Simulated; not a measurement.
# V_K-H (0) in a 54-atom cell of K2TiF6 (P-3m1), part 2 of 2

Aim: the structure, spin and electronic states of V_K-H in K2TiF6 (P-3m1) with charge 0. The model is a cell of 54 host atoms with 1 K taken out and 1 H put in.

Plane-wave PAW DFT, PBEsol; relaxation and single points of a defect supercell.

So far: The structure; Geometry, PBEsol.

## Step 2: Geometry, PBEsol (continued)

Level of this step: plane-wave PAW DFT, PBEsol; relaxation of all atoms of a defect supercell.

The steps of the relaxation:

```
step  energy less that of the first step (eV)  largest force component (eV/Å)
   1                                   0.0000                          4.7980
   2                                  -1.0641                          3.6046
   3                                  -1.5919                          4.3590
   4                                  -1.8727                          0.6759
   5                                  -1.9753                          1.1916
   6                                  -2.0803                          1.4105
   7                                  -2.2045                          1.0096
   8                                  -2.3325                          0.4749
   9                                  -2.4362                          0.3638
  10                                  -2.5649                          0.3939
  11                                  -2.6078                          0.4726
  12                                  -2.6365                          0.2112
  13                                  -2.6506                          0.1257
  14                                  -2.6315                          0.4939
  15                                  -2.6597                          0.0563
  16                                  -2.6631                          0.1636
  17                                  -2.6677                          0.0518
  18                                  -2.6688                          0.0607
  19                                  -2.6692                          0.0348
  20                                  -2.6694                          0.0099
```

Relaxation step 14 was tried and not accepted.

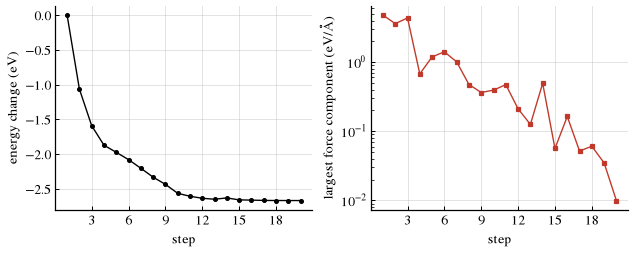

Energy and largest force along the relaxation.

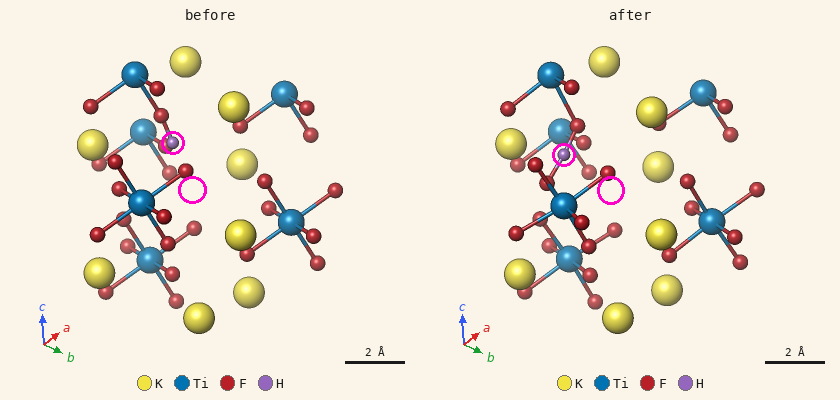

Before and after: the atoms that start within 5 Å of the centre. H54, which moves most, is ringed if it is among them. A ring with no atom in it marks the empty centre.

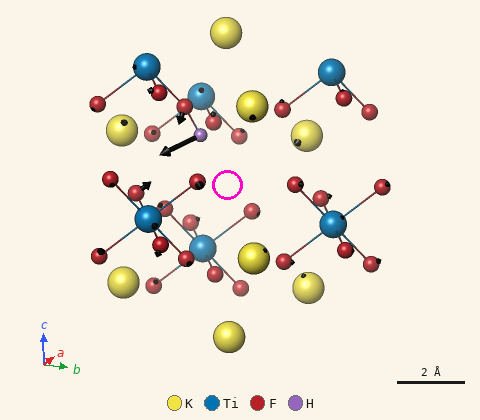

Displacements in the relaxation from the typed sites near the centre, scaled, the mean shift taken out; the longest in the cell stands for 1.27 Å. A ring marks the centre wherever it is empty.

The atoms that moved most (Å, from the sites as typed, ahead of the random displacement, the mean shift of all atoms taken out):

```csv
atom,dx,dy,dz,length
H54,0.636,-0.931,-0.575,1.266
F41,0.082,-0.100,-0.366,0.388
F49,0.026,0.317,0.200,0.376
F21,-0.146,0.014,-0.247,0.287
F47,0.211,0.115,-0.132,0.274
K30,0.190,-0.091,-0.131,0.248
F17,-0.184,-0.007,0.137,0.229
F12,0.060,-0.041,-0.200,0.213
```

The largest force component ends at 0.0099 eV/Å, within the tolerance of 0.02 eV/Å. The energy fell by 2.67 eV, counted from the randomly displaced start.

The atoms nearest to the centre after the run:

```csv
atom,distance (Å)
H54,2.330
F49,2.614
F41,2.619
F44,2.898
F46,2.927
F52,2.961
F37,2.962
F50,3.007
F11,3.017
F51,3.033
```

Neighbours of the added atoms: H54: F41 1.13, F49 1.16, F47 2.48 Å.

Among the atoms that came to bonding distance: F49–H54 1.16 Å (from 2.62).

## Step 3: Levels and charges at this geometry

The relaxed structure is kept and the sampling changed to a 2×2×2 shifted mesh. This run also reports how far each state near the gap is spread, and the spin density at the nuclei.

The sampling is now a 2×2×2 shifted mesh.

Input file q0_M2.point/input.yaml:

```yaml
crystal:
  checkpoint: "../q0_M2.relax.run"
  host: checkpoint
basis:
  ecutwfc: 420
  xc_grid: 2
hamiltonian:
  xc: pbesol
kpoints:
  mp_grid: { grid: [2, 2, 2], shift: [0.5, 0.5, 0.5] }
magnetization:
  spin_polarized: true
  initial_magnetization: 2
  spin_locking: { lock_magnetization: hard }
scf:
  occupations: { method: fermi_dirac, width: 0.01 }
  max_iter: 80
output:
  forces: true
  eigenvalues: true
  charged_corrections:
    epsilon: [2.35, 2.35, 2.3]
    static_epsilon: [9.46, 9.46, 10.69]
    defect_position: [0.666667, 0.666667, 0.650094]
  eigenstates: { localisation: true }
  populations: true
  efg: {}
  band_densities: [{ bands: [v1, v1] }, { bands: [c1, c1] }]
  write_density: true
  write_potential: true
  volumetric_format: npy
checkpoint:
  read: "../q0_M2.relax.run"
  write: "../q0_M2.point.run"
  compress: false
  write_wavefunctions: false
  write_every: 100000
```

Launch:

```sh
dft run input.yaml --threads 4 --pin off --max-ram 7536MiB --backend cpu --events-out ev --progress --plain --runs-dir out
```

Numbers of over 12 decimals in the logs are rounded to 6 here.

Output:

```text
[...]
crystal.checkpoint: the structure is that of <dir>, a `relax` run, at its step 20: its result, under pbesol at a charge of 0 e; 54 atoms read, 0 with a starting moment; crystal.structure_sha256 for this input is
[...]
Crystal: 54 atoms, lattice volume = 785.695 Å³
Basis set: ecut = 420 eV, 15427 PW (Γ), exchange–correlation on 144×144×128 points (8 copies of the dense FFT grid, shifted against one another)
Bands: 267, of which v1, the nominal top of the filled ones, is band 212 counted from 1 (211 counted from 0)
Symmetry: 1 space group operations
[...]
k-points: 4 of 8 (time reversal used)
[...]
Stability of the state it starts from, as read at its close in the collinear treatment: not read negative (Ritz values of 1 − χ₀K, real part plus size of imaginary part, from 0.88 to 1.1, by its mixing steps under no symmetry); [...]
Starting moments: Σ|m| = 2 μB on 54 of 54 sites; this step starts from the density that it was given
[...]
iter 1 solved again at ethr=1.47e-5 eV; its pass at ethr=3.10e-3 eV (dr2=6.22e-2 eV) is discarded
SCF iter   1: F=—  HF=-60419.314000 eV  |F-HF|=—  |Δ(HF+E_count)|=         —  Δρ=2.44e-3 (↑8.80e-4 ↓2.44e-3)  dr2=6.16e-2  dr2_m=1.19e-2  M=2.000 μB ∫|m|=2.059 μB  β_m=0.30  ethr=1.47e-5  ⟨swp⟩=6.0  Hψ=12802  notcnv=0
[...]
spin=Collinear: Kerker preconditioning applied to the charge; magnetization (m = ρ↑ − ρ↓) channel mixes plain (no charge-response kernel on spin).
SCF iter   2: F=—  HF=-60419.316569 eV  |F-HF|=—  |Δ(HF+E_count)|=   2.57e-3  Δρ=3.83e-3 (↑3.83e-3 ↓2.12e-3)  dr2=2.94e-1  dr2_m=3.24e-2  M=2.000 μB ∫|m|=2.066 μB  β_m=0.14  ethr=1.45e-5  ⟨swp⟩=2.0  Hψ=2903  notcnv=0  recentre
[...]
SCF iter  44: F=-60419.312817 eV  HF=-60419.312817 eV  |F-HF|=2.79e-9  |Δ(HF+E_count)|=  4.51e-10  Δρ=3.09e-7 (↑3.09e-7 ↓1.66e-7)  dr2=3.58e-9  dr2_m=1.78e-10  M=2.000 μB ∫|m|=2.060 μB  ethr=2.82e-12  ⟨swp⟩=5.2  Hψ=8174  notcnv=0
SCF 1 converged in 44 iterations: F = -60419.312817 eV  dr2 = 3.58e-9
[...]
WARN: The input density's exchange-correlation potential varies sharply where the density is thin. Do not read a vacuum level from v_tot or v_xc, or from such a field of the output density. [...]
SCF converged after 44 iterations
[...]
Magnetization: 2.0000 μB (213.0000 up, 211.0000 down)
Absolute magnetization: 2.0542 μB (∫|ρ↑−ρ↓|, with the PAW one-centre terms)
[...]
Per-site moments (μB) at R_I (Å): [(-0.000221987, 1.128892), (-0.000107631, 1.128526), (-0.000134514, 1.145364), [... 51 left out ...]
Free energy (F): -60419.312817 eV
[...]
Internal energy: -60419.284041 eV  (E = F + TS)
E sigma→0 (E₀):  -60419.298429 eV
Entropy (-TS):   -0.028776 eV (-0.533 meV/atom)
Fermi energy:    3.796646 (↑ 6.342589, ↓ 1.251814) eV
[...]
--- Forces (eV/Å), atoms counted from 1 ---
  atom   1  K      0.00094554     0.00906413    -0.00462006
  atom   2  K     -0.00840182    -0.00321421     0.00224203
  [... 8 atoms left out ...]
  atom  11  F     -0.01811956    -0.01107360     0.01563831
  [... 25 atoms left out ...]
  atom  37  F     -0.01488588    -0.02229377     0.01908630
  [... 3 atoms left out ...]
  atom  41  F     -0.00044529     0.00103904    -0.00706978
  [... 2 atoms left out ...]
  atom  44  F      0.00351860    -0.00211890     0.00027328
  [... 1 atom left out ...]
  atom  46  F     -0.00466240     0.00067910    -0.00251927
  [... 2 atoms left out ...]
  atom  49  F      0.00461122    -0.00706794    -0.00630820
  atom  50  F      0.01171148     0.02085832    -0.02114757
  atom  51  F     -0.01769958     0.00153268     0.00212835
  atom  52  F     -0.01766923     0.01452621    -0.01394696
  [... 1 atom left out ...]
  atom  54  H     -0.00749493     0.00602081     0.00694915
  max |Σ_I F_I| component: 1.85e-5 eV/Å
--- PAW observables at the nuclei: V_zz in 10²¹ V/m², potentials from the cell's mean, atoms counted from 1 ---
  [... 20 lines on atoms farther from the defect left out ...]
  atom  11  F  V_zz =    +3.463106   η = 0.1639   by run symmetry: allowed
            electrostatic potential = -735.020121 V   contact ρ = 3110.205481 e/Å³   contact ρ_s (e/Å³): all electrons +0.000725, valence +0.060435
  [... 50 lines on atoms farther from the defect left out ...]
  atom  37  F  V_zz =    +2.458114   η = 0.7319   by run symmetry: allowed
[...]
atom  41  F  V_zz =   +10.643578   η = 0.3843   by run symmetry: allowed
[...]
atom  44  F  V_zz =    +2.686208   η = 0.1888   by run symmetry: allowed
[...]
atom  46  F  V_zz =    +3.400016   η = 0.2367   by run symmetry: allowed
[...]
atom  49  F  V_zz =    +9.604593   η = 0.6698   by run symmetry: allowed
[...]
atom  50  F  V_zz =    +3.354375   η = 0.2019   by run symmetry: allowed
[...]
atom  51  F  V_zz =    +3.139951   η = 0.1896   by run symmetry: allowed
[...]
atom  52  F  V_zz =    +3.348179   η = 0.4202   by run symmetry: allowed
[...]
atom  54  H  V_zz =    +1.015291   η = 0.1058   by run symmetry: allowed
[...]
--- Band table (eV; the first three rows and the last of 8) ---
[...]
[... further k-points left out ...]
--- Löwdin populations: 54 sites ---
  site symbol       q [e]    m [muB]
     0      K      8.1773    -0.0005
     1      K      8.1769    -0.0000
  [... 8 atoms left out ...]
    10      F      7.4696     0.0360
  [... 25 atoms left out ...]
    36      F      7.4665     0.0425
  [... 3 atoms left out ...]
    40      F      7.4622     0.0012
  [... 2 atoms left out ...]
    43      F      7.4708     0.0132
  [... 1 atom left out ...]
    45      F      7.4731     0.0241
  [... 2 atoms left out ...]
    48      F      7.4584     0.0008
    49      F      7.4669     0.0322
    50      F      7.4642     0.0424
    51      F      7.4584     0.0371
  [... 1 atom left out ...]
    53      H      0.5659     0.0006
  spilling = 0.003005 (of n_electrons = 424.000000)
--- Band densities, each state counted as filled ---
  window                                       electrons  max residual (eV)  cut levels
  bands: [v1, v1]                    1.000000 + 1.000000             4.8e-8           0
  bands: [c1, c1]                    1.000000 + 1.000000             5.0e-5           0
```

It took 7.3 min on 4 threads of Arm Neoverse V1, shared host; peak memory 4.3 GiB.

The column dr2 measures how far the density is from self-consistency, as an energy; F and HF (Harris–Foulkes) agree once it is small.

Under PBEsol at a 2×2×2 shifted mesh the largest force component on this structure is 0.04 eV/Å.

From eigenstates.tsv, first k-point; energies on the run's zero. The participation number counts the atoms that a state is spread over, of 54; bands count from 0.

```
spin  band  energy (eV)  occupation  participation  largest share on  share
down   205        1.137        1.00           21.4               F53   0.10
down   206        1.177        1.00           23.6               F10   0.08
down   207        1.199        0.99           24.5               F25   0.08
down   208        1.213        0.98           20.8               F16   0.11
down   209        1.219        0.96           22.5               F25   0.09
down   210        1.231        0.89           24.5               F13   0.09
down   211        1.281        0.05           18.7               F14   0.13
down   212        6.475        0.00            4.9              Ti33   0.35
down   213        6.482        0.00            4.3               Ti8   0.38
down   214        6.497        0.00            2.3              Ti33   0.65
down   215        6.510        0.00            2.9               Ti8   0.56
  up   207        1.110        1.00           19.9               F10   0.13
  up   208        1.135        1.00           19.8               F25   0.08
  up   209        1.149        1.00           24.2               F53   0.09
  up   210        1.165        1.00           18.5               F25   0.10
  up   211        1.181        1.00           17.9               F38   0.11
  up   212        6.333        0.72            7.3               Ti9   0.25
  up   213        6.355        0.23            7.7               Ti9   0.24
  up   214        6.367        0.08            5.2              Ti35   0.30
  up   215        6.382        0.02            5.4              Ti33   0.38
  up   216        6.398        0.00            7.2               Ti8   0.27
  up   217        6.407        0.00            7.3              Ti33   0.24
```

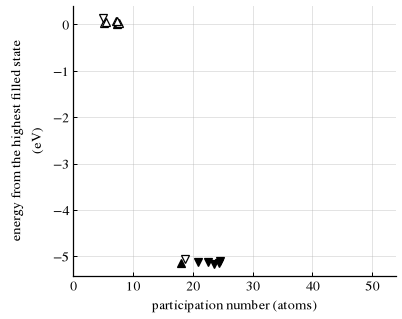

States next to the filling edge at the first k-point: energy against spread. Filled marks are occupied, open marks empty; triangles up and down are the spins.

Valence electrons by atom (Löwdin), nearest atoms first, with the excess over far atoms of the same element, which can also hold differences between inequivalent host sites (the log counts sites from 0):

```csv
atom,distance from the centre (Å),electrons,excess
H54,2.33,0.566,-
F49,2.61,7.458,-0.031
F41,2.62,7.462,-0.027
F44,2.90,7.471,-0.018
F46,2.93,7.473,-0.016
F52,2.96,7.458,-0.031
F37,2.96,7.467,-0.023
F50,3.01,7.467,-0.022
```

The largest moments in the atoms' spheres: Ti9 0.20, Ti35 0.17, F14 0.11, Ti34 0.09, F48 0.08, Ti7 0.08 μB.

Contact couplings A = (2/3) μ0 ge μB gN μN ρs / (2S h), for each element's most abundant magnetic isotope:

```csv
atom,isotope,distance from the centre (Å),contact spin density (e/Å³),A (MHz)
F14,19F,4.94,0.0189,5.9
Ti9,47Ti,4.70,-0.280,5.2
Ti35,47Ti,3.64,-0.241,4.5
F48,19F,4.85,0.0131,4.1
Ti34,47Ti,3.51,-0.183,3.4
F13,19F,5.02,0.00853,2.7
F10,19F,5.01,0.00851,2.7
Ti7,47Ti,4.68,-0.138,2.6
F20,19F,5.31,0.00784,2.4
Ti8,47Ti,4.75,-0.129,2.4
```

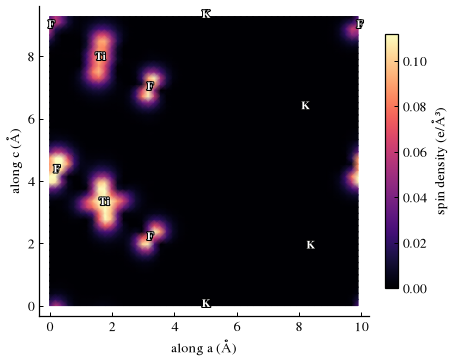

Spin density in the ac plane at fractional y = 0.667, through the centre, with atoms of K and Ti and F within 0.45 Å of it.

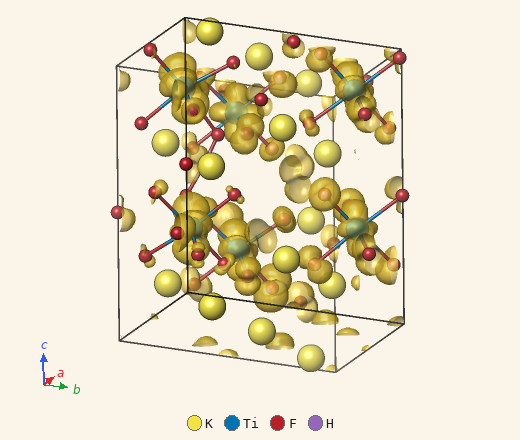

Surface of spin density = 0.016 e/Å³, which holds about 70 % of the integral of its size. H lies hidden behind other atoms in this view.

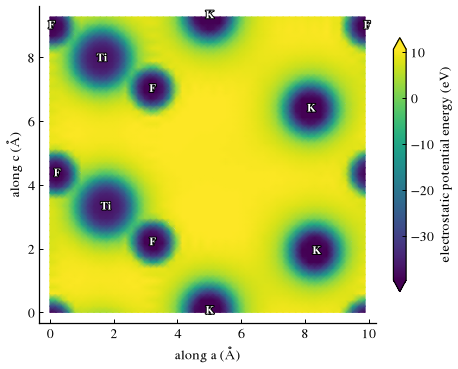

Electrostatic potential energy in the ac plane at fractional y = 0.667, through the centre, with atoms of K and Ti and F within 0.45 Å of it. With pseudopotentials it is smooth inside the atoms' cores, unlike the true potential.

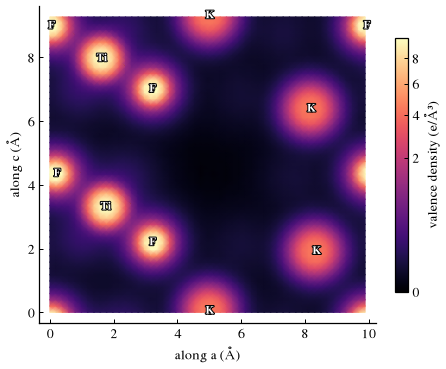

Valence density in the ac plane at fractional y = 0.667, through the centre, with atoms of K and Ti and F within 0.45 Å of it. It is the smooth field of the valence electrons, not physical close to the nuclei. The colour scale is stretched toward low values.

## Step 4: Summary of results

- charge: 0
- total moment: 2.00 μB, locked in the input
- energy over the lowest state of this charge, uncorrected: 4.94 eV
- energy gained in the first finished relaxation of this state as set up: 2.67 eV, from the start as set up
- largest displacement from the places given at the start: 1.27 Å
- atoms nearest to the centre: H 2.33, F 2.61, F 2.62, F 2.90, F 2.93, F 2.96, F 2.96, F 3.01, F 3.02 Å
- states at the filling edge: filled in part
- largest moment in an atom's sphere: 0.20 μB on Ti9

At charge 0 the cell relaxes by 2.67 eV from its start (a figure that depends in part on that start) in its first finished relaxation; after the last one (PBEsol) atoms stand up to 1.27 Å from the places given at the start. Another run of this charge, with another spin or start, lies 4.94 eV lower under PBEsol at a 2×2×2 shifted mesh, so this is not the ground state. The energy fell by 2.669 eV from the randomly displaced start; against the sites as typed, H54 ends farthest off, by 1.27 Å, once the mean shift is taken out. Under PBEsol at a 2×2×2 shifted mesh, some levels at the filling edge are filled in part, under a smearing of 0.01 eV. Under PBEsol the spin or a carrier reads as spread out; as far as it is, those hyperfine couplings shrink as the cell grows and aren't those of a centre alone. What this leaves open: PBEsol makes the gap too small and tends to spread out bound carriers.

[Logs are printed without paths, hosts, clocks, repeated set-up lines and the standing remarks that a program may print on its own settings, such as how far it seeks lower states.]

[Hosts, paths, dates, database ids (printed as entryN), source tags and the programs' standing remarks are cut or masked in the printed files.]

[A defect's name tells the site on which it was built; relaxed atoms can leave that site.]

[For some hosts the program warned that the k-mesh of the response run may be too coarse for force constants and the static dielectric constant; such warnings are not shown here.]
